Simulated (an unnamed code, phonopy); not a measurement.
# Cu (Copper): free energy at 0 K against volume, fitted and tested on a withheld row

System: Cu (Copper), 1 Cu in the cell, space group Fm-3m. From the study “Cu (Copper, Fm-3m): thermal expansion from first principles”.

Method: DFT r2SCAN, scalar-relativistic, plane waves, PAW (unnamed code). The q-mesh is coarse, and the expansion can converge slowly with it. C_P at room temperature is 98 % of the classical 3R an atom; C_V is 95 %, and the rest is expansion work. In this metal the study includes the electrons' free energy, which adds a term that grows with temperature, so the heat capacities need not level off at 3R.

The table, with one value held back:

| volume (Å³/atom) | free energy at 0 K (meV/atom) |
| --- | --- |
| 11.443 | 2.87 |
| 11.615 | 3.19 |
| 11.85 | ? |
| 12.059 | 14.64 |
| 12.271 | 24.81 |
| 12.488 | 37.83 |

Fit the rows given and predict the free energy at 0 K at volume = 11.85 Å³/atom.

**Law.** Energy against volume follows the Birch–Murnaghan form, which is a polynomial in the Eulerian strain: second order (which fixes B′ at 4), a parabola in t = (V/12.059)^(−2/3) − 1. In symbols, E = c0 + c1 t + c2 t², with free energy at 0 K in meV/atom.

**Fit.** Least squares on 5 rows gives c0 = 14.6432, c1 = -742.263 and c2 = 11534.7.

| volume (Å³/atom) | t | computed | fit | computed − fit |
| --- | --- | --- | --- | --- |
| 11.443 | 0.035574 | 2.87 | 2.835 | 0.035 |
| 11.615 | 0.025325 | 3.19 | 3.243 | -0.053 |
| 12.059 | 0 | 14.64 | 14.643 | -0.003 |
| 12.271 | -0.011551 | 24.81 | 24.756 | 0.054 |
| 12.488 | -0.023035 | 37.83 | 37.862 | -0.032 |

The slope vanishes at t = 0.03218, so the minimum lies at V = 12.059 × (1 + t)^(−3/2) = 11.5 Å³/atom. There B = V d²E/dV² = (4/9)(1 + t)² (d²E/dt²) / V = 152 GPa.

**Prediction.** At volume = 11.85 Å³/atom, t = 0.011724, so the law predicts 7.526 meV/atom. The computed value is 7.47 meV/atom, 0.056 below the prediction. The row lies between fitted rows, so this is an interpolation. The miss is 1.4 times the rms residual of the fit, 0.040.

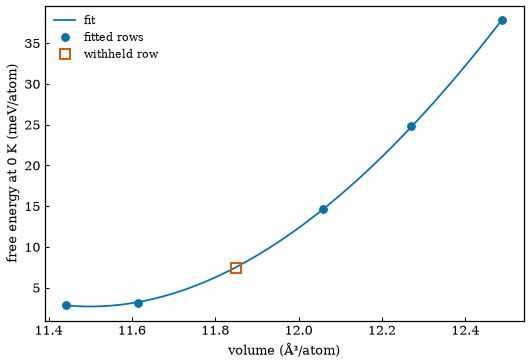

The rows, the fitted law and the withheld row.

Measured cost of this study's runs, whether or not they are used above (unnamed code, r2SCAN, Cu, 1 atom), all on 8 threads of Intel Xeon at 2.70GHz, shared host:

| run | k-mesh | cutoff | q-mesh | runs | wall time |
| --- | --- | --- | --- | --- | --- |
| SCF | 8×8×8 | 500 eV | – | 1 | 0.58 s |
| cell relaxation | 20×20×20 | 500 eV | – | 2 | 4.2 to 5.3 s each |
| DFPT phonons and thermal expansion | 20×20×20 | 580 eV | 4×4×4 | 1 | 1.5 h |

[Hosts, paths, dates, database ids (printed as entryN), source tags and the programs' standing remarks are cut or masked in the printed files.]

[A step with changed settings may run another functional than the one named; its input shows which.]
